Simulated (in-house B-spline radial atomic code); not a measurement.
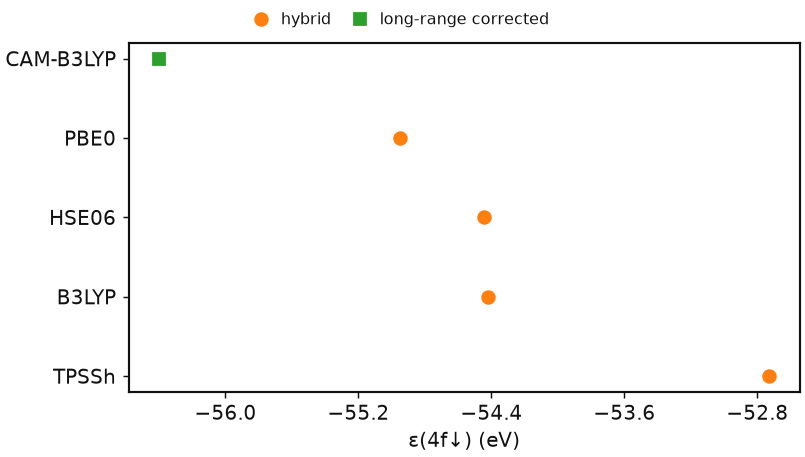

System: the dysprosium ion Dy⁴⁺, configuration [Xe] 4f8 (high spin). All runs are scalar-relativistic, spin-polarised and spherical, computed with an in-house B-spline radial code (spin-free X2C). The plot shows the eigenvalue (eV) of the 4f down orbital by 5 methods.

### Rank the methods.

The deepest is CAM-B3LYP (−56.40) and the shallowest TPSSh (−52.73), a spread of 3.67 eV. In order (eV): CAM-B3LYP (−56.40), PBE0 (−54.95), HSE06 (−54.45), B3LYP (−54.42), TPSSh (−52.73).

Cost: 5 timed runs behind this took 0.74 to 3.1 s of wall time each (median 0.93 s), on one thread (processor not recorded).
